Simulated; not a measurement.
# Charge state 0 of Pb_Ca in CaO (Fm-3m)

Wanted: the geometry of Pb_Ca at charge 0 in CaO (Fm-3m), and the states that it brings. We take a cell of 54 host atoms with 1 Ca taken out and 1 Pb put in.

Calculated with an electronic-structure code; plane-wave PAW DFT, r2SCAN; relaxation and single points of a defect supercell.

**1. Starting point**

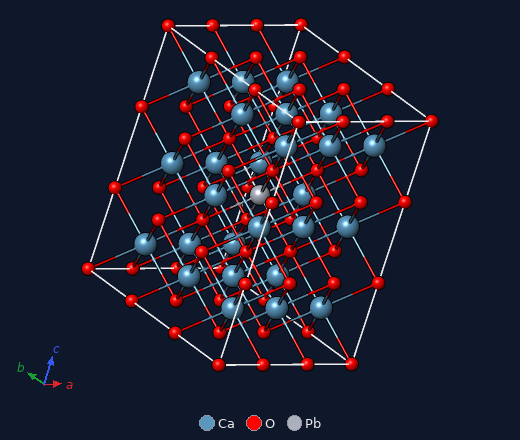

The starting structure, seen from a free direction (calcium blue, oxygen red, lead light grey). Bonds to atoms that aren't drawn are left out. Some periodic images of atoms are drawn too.

The cell holds 54 atoms: 26 Ca, 27 O and 1 Pb. Cell: a = 10.173 Å, b = 10.173 Å, c = 10.173 Å, α = 60.0°, β = 60.0°, γ = 60.0°. It derives from CaO (space group Fm-3m). Nearest the centre at fractional (0.667, 0.667, 0.333): Pb51 at 0.00 Å, O28 at 2.40 Å, O44 at 2.40 Å, O32 at 2.40 Å, O34 at 2.40 Å, O46 at 2.40 Å, O50 at 2.40 Å, Ca21 at 3.39 Å.

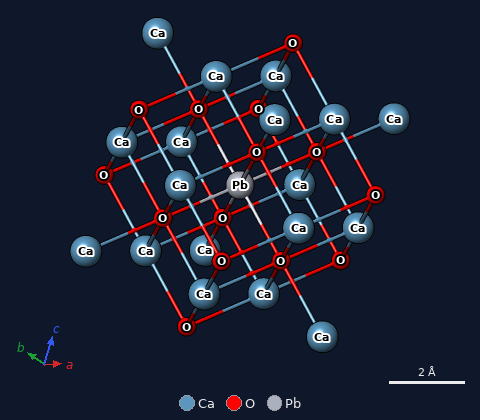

The atoms within 5 Å of the centre.

The host's dielectric constants go in as inputs: 3.85 for the electrons alone, 16.67 with the ions, computed on the host (DFPT, PBEsol, on the r2SCAN cell), and a cell off the functional's own equilibrium shifts the ionic part.

The cell's shortest repeat is 10.2 Å.

**2. Geometry, r2SCAN**

Each atom starts 0.05 Å or so off its site in a random direction: a symmetric start keeps its symmetry, and would miss off-centre moves and Jahn–Teller distortions. Forces are taken at one point at (¼, ¼, ¼).

The input, q0.relax/input.yaml:

```yaml
crystal:
  lattice:
    - [0.0, 7.19307716, 7.19307716]
    - [7.19307716, 0.0, 7.19307716]
    - [7.19307716, 7.19307716, 0.0]
  atoms:
    - { symbol: Ca, position: [0.0, 0.0, 0.0] }
    - { symbol: O, position: [0.16666667, 0.16666667, 0.16666667] }
    - { symbol: Ca, position: [0.0, 0.0, 0.33333333] }
    - { symbol: O, position: [0.16666667, 0.16666667, 0.5] }
    - { symbol: Ca, position: [0.0, 0.0, 0.66666667] }
    - { symbol: O, position: [0.16666667, 0.16666667, 0.83333333] }
    - { symbol: Ca, position: [0.0, 0.33333333, 0.0] }
    - { symbol: O, position: [0.16666667, 0.5, 0.16666667] }
    - { symbol: Ca, position: [0.0, 0.33333333, 0.33333333] }
    - { symbol: O, position: [0.16666667, 0.5, 0.5] }
    - { symbol: Ca, position: [0.0, 0.33333333, 0.66666667] }
    - { symbol: O, position: [0.16666667, 0.5, 0.83333333] }
    - { symbol: Ca, position: [0.0, 0.66666667, 0.0] }
    - { symbol: O, position: [0.16666667, 0.83333333, 0.16666667] }
    - { symbol: Ca, position: [0.0, 0.66666667, 0.33333333] }
    - { symbol: O, position: [0.16666667, 0.83333333, 0.5] }
    - { symbol: Ca, position: [0.0, 0.66666667, 0.66666667] }
    - { symbol: O, position: [0.16666667, 0.83333333, 0.83333333] }
    - { symbol: Ca, position: [0.33333333, 0.0, 0.0] }
    - { symbol: O, position: [0.5, 0.16666667, 0.16666667] }
    - { symbol: Ca, position: [0.33333333, 0.0, 0.33333333] }
    - { symbol: O, position: [0.5, 0.16666667, 0.5] }
    - { symbol: Ca, position: [0.33333333, 0.0, 0.66666667] }
    - { symbol: O, position: [0.5, 0.16666667, 0.83333333] }
    - { symbol: Ca, position: [0.33333333, 0.33333333, 0.0] }
    - { symbol: O, position: [0.5, 0.5, 0.16666667] }
    - { symbol: Ca, position: [0.33333333, 0.33333333, 0.33333333] }
    - { symbol: O, position: [0.5, 0.5, 0.5] }
    - { symbol: Ca, position: [0.33333333, 0.33333333, 0.66666667] }
    - { symbol: O, position: [0.5, 0.5, 0.83333333] }
    - { symbol: Ca, position: [0.33333333, 0.66666667, 0.0] }
    - { symbol: O, position: [0.5, 0.83333333, 0.16666667] }
    - { symbol: Ca, position: [0.33333333, 0.66666667, 0.33333333] }
    - { symbol: O, position: [0.5, 0.83333333, 0.5] }
    - { symbol: Ca, position: [0.33333333, 0.66666667, 0.66666667] }
    - { symbol: O, position: [0.5, 0.83333333, 0.83333333] }
    - { symbol: Ca, position: [0.66666667, 0.0, 0.0] }
    - { symbol: O, position: [0.83333333, 0.16666667, 0.16666667] }
    - { symbol: Ca, position: [0.66666667, 0.0, 0.33333333] }
    - { symbol: O, position: [0.83333333, 0.16666667, 0.5] }
    - { symbol: Ca, position: [0.66666667, 0.0, 0.66666667] }
    - { symbol: O, position: [0.83333333, 0.16666667, 0.83333333] }
    - { symbol: Ca, position: [0.66666667, 0.33333333, 0.0] }
    - { symbol: O, position: [0.83333333, 0.5, 0.16666667] }
    - { symbol: Ca, position: [0.66666667, 0.33333333, 0.33333333] }
    - { symbol: O, position: [0.83333333, 0.5, 0.5] }
    - { symbol: Ca, position: [0.66666667, 0.33333333, 0.66666667] }
    - { symbol: O, position: [0.83333333, 0.5, 0.83333333] }
    - { symbol: Ca, position: [0.66666667, 0.66666667, 0.0] }
    - { symbol: O, position: [0.83333333, 0.83333333, 0.16666667] }
    - { symbol: Pb, position: [0.66666667, 0.66666667, 0.33333333] }
    - { symbol: O, position: [0.83333333, 0.83333333, 0.5] }
    - { symbol: Ca, position: [0.66666667, 0.66666667, 0.66666667] }
    - { symbol: O, position: [0.83333333, 0.83333333, 0.83333333] }
  host:
    repeats: [3, 3, 3]
    atoms:
      - { symbol: Ca, position: [0.0, 0.0, 0.0] }
      - { symbol: O, position: [0.5, 0.5, 0.5] }
basis:
  ecutwfc: 500
  xc_grid: 2
hamiltonian:
  xc: r2scan
  pseudopotentials: { kind: paw, paw: { folder: soft_1 } }
kpoints:
  mp_grid: { grid: [1, 1, 1], shift: [0.25, 0.25, 0.25] }
scf:
  occupations: { method: fixed }
  max_iter: 60
output:
  forces: true
  charged_corrections:
    epsilon: 3.85
    static_epsilon: 16.67
    defect_position: [0.666667, 0.666667, 0.333333]
relax:
  f_tol: 0.02
  max_steps: 80
  random_displacement: { amplitude: 0.05, seed: 5405 }
checkpoint:
  write: "../q0.relax.run"
  compress: false
  write_wavefunctions: true
  write_every: 100000
```

Started as:

```sh
$ dft run input.yaml --threads 4 --pin off --max-ram 7536MiB --backend cpu --events-out ev --progress --plain --runs-dir out
```

Numbers of over 12 decimals in the logs are rounded to 6 here.

The log of the run:

```text
[... repeated set-up lines and file paths are left out, and long positions are rounded to six places ...]
Engine: dft, aarch64-unknown-linux-gnu
Pseudopotentials: kind: paw
Pseudopotential: Ca, paw, valence charge 10, recommended cutoff 500 eV (meta_gga), soft_1/Ca.paw
Pseudopotential: O, paw, valence charge 6, recommended cutoff 500 eV (meta_gga), soft_1/O.paw
Pseudopotential: Pb, paw, valence charge 14, recommended cutoff 500 eV (meta_gga), soft_1/Pb.paw
Functional definition: r2SCAN
  parameter k0 = 0.174
  parameter k1 = 0.065
  parameter a1 = 4.9479
  exchange = r2scan_x(k0 = k0, k1 = k1, a1 = a1)
  correlation = r2scan_c
Crystal: 54 atoms, lattice volume = 744.345 Å³
Basis set: ecut = 500 eV, 18883 PW (Γ), exchange–correlation on 150×150×150 points (8 copies of the dense FFT grid, shifted against one another)
Bands: 272, of which v1, the nominal top of the filled ones, is band 218 counted from 1 (217 counted from 0)
Symmetry: 1 space group operations
k-points: 1
Non-local potential: Ca, projectors of the file, l = 0: 3, l = 1: 2, l = 2: 2
Non-local potential: O, projectors of the file, l = 0: 2, l = 1: 2, l = 2: 1
Non-local potential: Pb, projectors of the file, l = 0: 2, l = 1: 2, l = 2: 2, l = 3: 1
PAW form: soft (Blöchl's): semilocal exchange-correlation on the pseudo side does not see the compensation charge
PAW frozen core: Ca, regenerated for the run's functional (the file was generated under x = pbe(κ = 0.804, μ = 0.219515), c = pbe(β = 0.066725))
PAW frozen core: O, regenerated for the run's functional (the file was generated under x = pbe(κ = 0.804, μ = 0.219515), c = pbe(β = 0.066725))
PAW frozen core: Pb, regenerated for the run's functional (the file was generated under x = pbe(κ = 0.804, μ = 0.219515), c = pbe(β = 0.066725))
PAW one-centre angular grid: Ca, 302 points (default); XC on 160 Gauss nodes
PAW one-centre angular grid: O, 302 points (default); XC on 160 Gauss nodes
PAW one-centre angular grid: Pb, 590 points (default); XC on 160 Gauss nodes
Initial density: superposition of atomic densities (chi_scale 0.1, normalization cell, long waves kept (reshape's long-wave potential 0.13 eV rms))
Initial wavefunctions: pseudopotential atomic-orbital guess
Functional: x = r2scan, c = r2scan; τ floored in thin density (d = 2e-4 eV/Å³)
SCF iter   1: F=—  HF=-74745.148765 eV  |F-HF|=—  |Δ(HF+E_count)|=         —  Δρ=9.23e-2  dr2=8.89e1  dr2_τ=1.51e0  ethr=3.10e-3  ⟨swp⟩=8.0  Hψ=853  notcnv=0  defer=54
preconditioner: auto → Resta (q_TF=auto, 2.496 Å⁻¹)  ε∞=3.2  [insulator: Δε(μ)=0.057 eV  Ē_g=18.056 eV  n_scr=180 (ndim 8)  ℏωp=26.7 eV  f_vac=0.000  ε∞_Penn≈3.2]
SCF iter   2: F=—  HF=-74735.982480 eV  |F-HF|=—  |Δ(HF+E_count)|=    9.17e0  Δρ=4.46e-2  dr2=1.54e1  dr2_τ=2.34e0  ethr=3.10e-3  ⟨swp⟩=8.0  Hψ=919  notcnv=0  defer=52
SCF iter   3: F=—  HF=-74734.582423 eV  |F-HF|=—  |Δ(HF+E_count)|=    1.40e0  Δρ=1.88e-2  dr2=2.71e0  dr2_τ=2.15e-1  ethr=3.10e-3  ⟨swp⟩=2.0  Hψ=412  notcnv=0  defer=50
SCF iter   4: F=—  HF=-74735.478274 eV  |F-HF|=—  |Δ(HF+E_count)|=   8.96e-1  Δρ=6.35e-3  dr2=3.20e-1  dr2_τ=2.00e-2  ethr=6.21e-4  ⟨swp⟩=3.0  Hψ=515  notcnv=0  defer=52
SCF iter   5: F=—  HF=-74735.548666 eV  |F-HF|=—  |Δ(HF+E_count)|=   7.04e-2  Δρ=1.80e-3  dr2=1.91e-2  dr2_τ=2.08e-3  ethr=7.35e-5  ⟨swp⟩=3.0  Hψ=324  notcnv=0  defer=54
SCF iter   6: F=—  HF=-74735.552378 eV  |F-HF|=—  |Δ(HF+E_count)|=   3.71e-3  Δρ=5.41e-4  dr2=1.71e-3  dr2_τ=1.95e-4  ethr=4.39e-6  ⟨swp⟩=2.0  Hψ=401  notcnv=0  defer=51
SCF iter   7: F=—  HF=-74735.554302 eV  |F-HF|=—  |Δ(HF+E_count)|=   1.92e-3  Δρ=4.33e-4  dr2=1.14e-3  dr2_τ=1.31e-4  ethr=3.92e-7  ⟨swp⟩=3.0  Hψ=388  notcnv=0  defer=52
SCF iter   8: F=—  HF=-74735.554098 eV  |F-HF|=—  |Δ(HF+E_count)|=   2.03e-4  Δρ=5.78e-5  dr2=1.77e-5  dr2_τ=2.09e-6  ethr=2.62e-7  ⟨swp⟩=3.0  Hψ=341  notcnv=0  defer=52
SCF iter   9: F=-74735.554104 eV  HF=-74735.554109 eV  |F-HF|=4.13e-6  |Δ(HF+E_count)|=   1.04e-5  Δρ=3.07e-5  dr2=5.83e-6  dr2_τ=6.18e-7  ethr=2.29e-9  ⟨swp⟩=6.0  Hψ=802  notcnv=0
SCF 1 converged in 9 iterations: F = -74735.554104 eV  dr2 = 5.83e-6
  greatest PAW one-centre occupation: 0.995 electrons in one spin orbital (limit 2), on the Ca atom at site 6 (counted from 0), in its partial waves of l = 0
relax step   1: F+E_penalty+E_count = -74735.55410448 eV  Δ(F+E_penalty+E_count) = +0.000e0 eV  max|allowed force component| = 1.988e0 eV/Å  Δτ_max = 0.0000 Å  (9 SCF iters, dr2 threshold 1.00e-5 eV, accepted)
[... the SCF cycles and remarks between the steps are left out from here to the last step ...]
relax step   2: F+E_penalty+E_count = -74736.56951822 eV  Δ(F+E_penalty+E_count) = -1.015e0 eV  max|allowed force component| = 7.496e-1 eV/Å  Δτ_max = 0.1949 Å  (7 SCF iters, dr2 threshold 1.00e-4 eV, accepted)
relax step   3: F+E_penalty+E_count = -74736.82947858 eV  Δ(F+E_penalty+E_count) = -2.600e-1 eV  max|allowed force component| = 3.022e-2 eV/Å  Δτ_max = 0.0519 Å  (6 SCF iters, dr2 threshold 3.51e-5 eV, accepted)
relax step   4: F+E_penalty+E_count = -74736.82948528 eV  Δ(F+E_penalty+E_count) = -6.703e-6 eV  max|allowed force component| = 2.951e-2 eV/Å  Δτ_max = 0.0000 Å  (4 SCF iters, accepted)
relax step   5: F+E_penalty+E_count = -74736.82805597 eV  Δ(F+E_penalty+E_count) = +1.429e-3 eV  max|allowed force component| = 4.641e-2 eV/Å  Δτ_max = 0.0129 Å  (7 SCF iters, rejected (line search))
SCF iter   1: F=—  HF=-74736.826543 eV  |F-HF|=—  |Δ(HF+E_count)|=         —  Δρ=5.26e-4  dr2=1.52e-3  dr2_τ=2.08e-2  ethr=3.08e-6  ⟨swp⟩=5.0  Hψ=578  notcnv=0  defer=51
SCF iter   2: F=—  HF=-74736.828631 eV  |F-HF|=—  |Δ(HF+E_count)|=   2.09e-3  Δρ=2.24e-4  dr2=2.54e-4  dr2_τ=4.06e-5  ethr=3.48e-7  ⟨swp⟩=2.0  Hψ=512  notcnv=0  defer=51
SCF iter   3: F=—  HF=-74736.828611 eV  |F-HF|=—  |Δ(HF+E_count)|=   1.95e-5  Δρ=9.63e-5  dr2=5.19e-5  dr2_τ=9.46e-6  ethr=5.82e-8  ⟨swp⟩=2.0  Hψ=419  notcnv=0  defer=51
SCF iter   4: F=—  HF=-74736.830039 eV  |F-HF|=—  |Δ(HF+E_count)|=   1.43e-3  Δρ=2.98e-5  dr2=4.13e-6  dr2_τ=6.67e-7  ethr=1.19e-8  ⟨swp⟩=2.0  Hψ=341  notcnv=0  defer=45
SCF iter   5: F=—  HF=-74736.830042 eV  |F-HF|=—  |Δ(HF+E_count)|=   2.87e-6  Δρ=7.90e-6  dr2=4.95e-7  dr2_τ=7.75e-8  ethr=9.47e-10  ⟨swp⟩=2.0  Hψ=429  notcnv=0  defer=45
SCF iter   6: F=-74736.830041 eV  HF=-74736.830042 eV  |F-HF|=2.99e-8  |Δ(HF+E_count)|=   1.22e-8  Δρ=3.95e-6  dr2=8.55e-8  dr2_τ=1.11e-8  ethr=2.29e-11  ⟨swp⟩=5.0  Hψ=826  notcnv=0
SCF 6 converged in 6 iterations: F = -74736.830041 eV  dr2 = 8.55e-8
relax step   6: F+E_penalty+E_count = -74736.83004149 eV  Δ(F+E_penalty+E_count) = -5.562e-4 eV  max|allowed force component| = 8.470e-3 eV/Å  Δτ_max = 0.0042 Å  (6 SCF iters, accepted)
NSCF: frozen V_eff on 1 k-points
the band table was solved once a step of the walk had ended and its energy, with any forces and stress, was formed, with the checks that follow a solve (1240 applications of the Hamiltonian). They found nothing against the state; [...]
iter 1 solved again at ethr=1.96e-11 eV; its pass at ethr=3.10e-3 eV (dr2=8.54e-8 eV) is discarded
SCF iter   1: F=—  HF=-74736.830042 eV  |F-HF|=—  |Δ(HF+E_count)|=         —  Δρ=3.95e-6  dr2=8.54e-8  dr2_τ=1.11e-8  ethr=1.96e-11  ⟨swp⟩=1.0  Hψ=755  notcnv=0
SCF iter   2: F=-74736.830042 eV  HF=-74736.830042 eV  |F-HF|=1.06e-9  |Δ(HF+E_count)|=   3.09e-9  Δρ=1.85e-6  dr2=1.77e-8  dr2_τ=3.36e-9  ethr=1.96e-11  ⟨swp⟩=4.0  Hψ=690  notcnv=0
SCF 7 converged in 2 iterations: F = -74736.830042 eV  dr2 = 1.77e-8
NSCF: frozen V_eff on 1 k-points
the band table was solved once a step of the walk had ended and its energy, with any forces and stress, was formed, with the checks that follow a solve (898 applications of the Hamiltonian). They found nothing against the state; [...]
SCF converged after 2 iterations
Free energy (F): -74736.830042 eV
Harris-Foulkes:  -74736.830042 eV  (|F-HF|=1.06e-9)
Internal energy: -74736.830042 eV  (E = F + TS)
E sigma→0 (E₀):  -74736.830042 eV
Fermi energy:    8.718006 eV
--- Per-component energies (eV) ---
  E_band       = -2900.997778
  E_kinetic    = 11565.463027
  E_local      = -24131.674872  (includes V_loc(G=0)·N_el)
  E_nonlocal   = 4032.169600
  E_hartree    = 8062.698949
  E_xc         = -5474.611982
  E_vxc        = -7671.542934  (∫ρ·V_xc dr)
  E_paw        = -37512.145755  (= ΣΔE_a)
  E_vpaw       = -3293.337994  (= ΣTr[D̂ρ^β])
  E_aug_tail   = 0.007261  (compensation charges beyond the density's cutoff)
  E_vtau       = 472.520315  (kinetic-family band-sum trace: ∫τ·v_τ [+ j·A + Jᵃ·Aᵃ] dr)
  E_ewald      = -31273.101857
  E_core_change = -5.634412  (= ΣΔE_core)
  E_smearing   = -0.000000  (= −TS)
  E_closure    = -0.000000  (closes the sum)
  Σ components = -74736.830042   (vs F -74736.830042, Δ=0.00e0)
--- Forces (eV/Å), atoms counted from 1 ---
  atom   1  Ca    -0.00036476    -0.00336344     0.00201567
  atom   2  O     -0.00099120    -0.00097865     0.00140355
  [... 25 atoms left out ...]
  atom  28  O     -0.00328245    -0.00386282     0.00257847
  [... 3 atoms left out ...]
  atom  32  O     -0.00275665    -0.00360058    -0.00276056
  atom  33  Ca     0.00115536    -0.00429273     0.00011692
  atom  34  O      0.00685788     0.00503401     0.00057882
  atom  35  Ca     0.00188761    -0.00255128     0.00133124
  [... 8 atoms left out ...]
  atom  44  O      0.00660462    -0.00235865    -0.00260404
  atom  45  Ca    -0.00468121     0.00048047     0.00242355
  atom  46  O      0.00128926    -0.00300054     0.00283941
  [... 3 atoms left out ...]
  atom  50  O     -0.00089733     0.00212826     0.00150104
  atom  51  Pb    -0.00945818    -0.00229369    -0.00009351
  [... 3 atoms left out ...]
  max |Σ_I F_I| component: 8.54e-2 eV/Å
--- Band table (eV) ---
  k-point 0: bands = ["-31.3999", "-31.3639", "-31.3503", "-31.3497", [... 264 left out ...] "16.0807", "16.0896", "16.1111", "16.1117"]
--- Relaxed structure (6 steps of the walk, 5 accepted, 0 SCFs on fresh bases) ---
  F+E_penalty+E_count = -74736.83004149 eV   max|allowed force component| = 8.470e-3 eV/Å
  atoms:
    - { symbol: Ca, position: [0.001612, 0.001150, -0.002237] }
    - { symbol: O, position: [0.167024, 0.166589, 0.166142] }
    [... 25 atoms left out ...]
    - { symbol: O, position: [0.492305, 0.491921, 0.507337] }
    [... 3 atoms left out ...]
    - { symbol: O, position: [0.492452, 0.841537, 0.157667] }
    - { symbol: Ca, position: [0.332396, 0.666639, 0.332362] }
    - { symbol: O, position: [0.492196, 0.841253, 0.506762] }
    - { symbol: Ca, position: [0.332205, 0.666568, 0.667104] }
    [... 8 atoms left out ...]
    - { symbol: O, position: [0.842058, 0.491930, 0.157540] }
    - { symbol: Ca, position: [0.667056, 0.331996, 0.332401] }
    - { symbol: O, position: [0.841685, 0.491705, 0.507021] }
    [... 3 atoms left out ...]
    - { symbol: O, position: [0.841570, 0.841301, 0.157450] }
    - { symbol: Pb, position: [0.666980, 0.666748, 0.332447] }
    [... 3 atoms left out ...]
```

The job ended after 1.8 min (4 threads of Arm Neoverse V1, shared host; peak memory 1.9 GiB).

The steps of the relaxation:

```csv
step,energy less that of the first step (eV),largest force component (eV/Å)
1,0.0000,1.9882
2,-1.0154,0.7496
3,-1.2754,0.0302
4,-1.2754,0.0295
5,-1.2740,0.0464
6,-1.2759,0.0085
```

Relaxation step 5 was tried and not accepted.

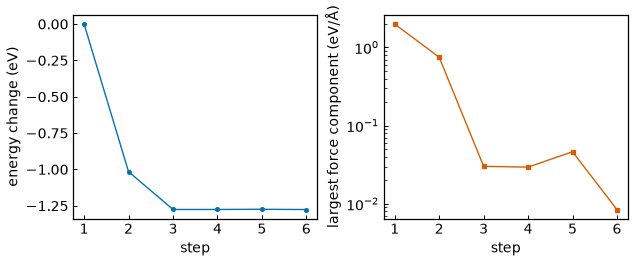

Energy and largest force along the relaxation.

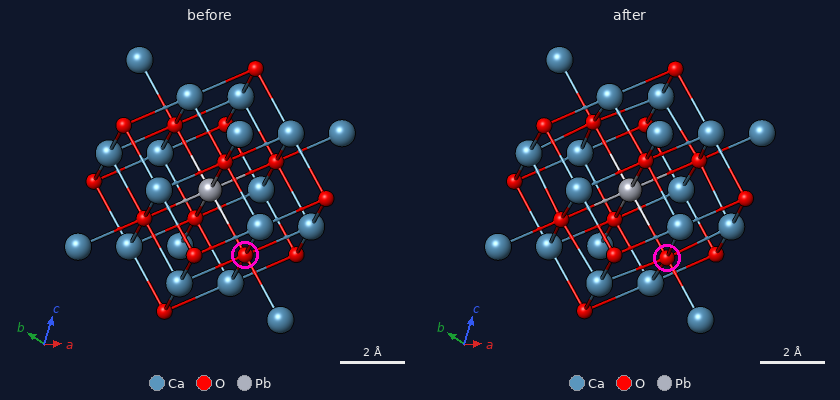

Before and after: the atoms that start within 5 Å of the centre. O44, which moves most, is ringed if it is among them.

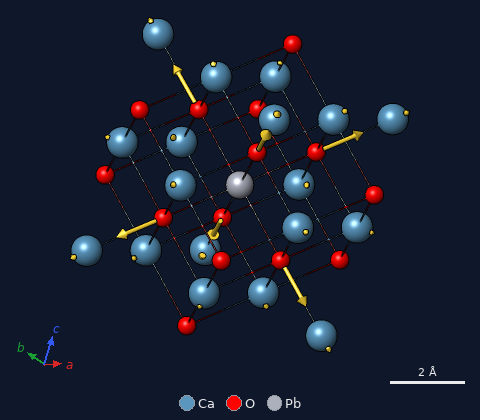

Displacements in the relaxation from the typed sites near the centre, exaggerated, the mean shift taken out; the longest in the cell stands for 0.12 Å.

The atoms that moved most (Å, from the sites as typed, ahead of the random displacement, the mean shift of all atoms taken out):

```csv
atom,dx,dy,dz,length
O44,-0.116,0.002,0.002,0.116
O28,0.002,0.002,-0.116,0.116
O46,-0.002,0.115,-0.002,0.115
O50,-0.001,-0.002,0.114,0.114
O32,0.002,-0.114,0.002,0.114
O34,0.113,-0.003,-0.002,0.113
Ca29,0.000,0.000,-0.018,0.018
Ca19,-0.001,-0.018,-0.001,0.018
```

The largest force component ends at 0.0085 eV/Å, within the tolerance of 0.02 eV/Å. The energy fell by 1.28 eV, counted from the randomly displaced start.

Neighbours of Pb51 at the end:

```csv
atom,distance (Å)
O34,2.509
O50,2.511
O46,2.512
O32,2.513
O28,2.514
O44,2.516
Ca53,3.403
Ca39,3.403
Ca15,3.404
Ca33,3.405
Ca21,3.405
Ca35,3.405
Ca49,3.405
Ca45,3.405
Ca47,3.406
Ca9,3.406
```

(Continued in part 2 of 2.)

[Logs are printed without paths, hosts, clocks, repeated set-up lines and the standing remarks that a program may print on its own settings, such as how far it seeks lower states.]

[Hosts, paths, dates, database ids (printed as entryN), source tags and the programs' standing remarks are cut or masked in the printed files.]

[A defect's name tells the site on which it was built; relaxed atoms can leave that site.]

[For some hosts the program warned that the k-mesh of the response run may be too coarse for force constants and the static dielectric constant; such warnings are not shown here.]
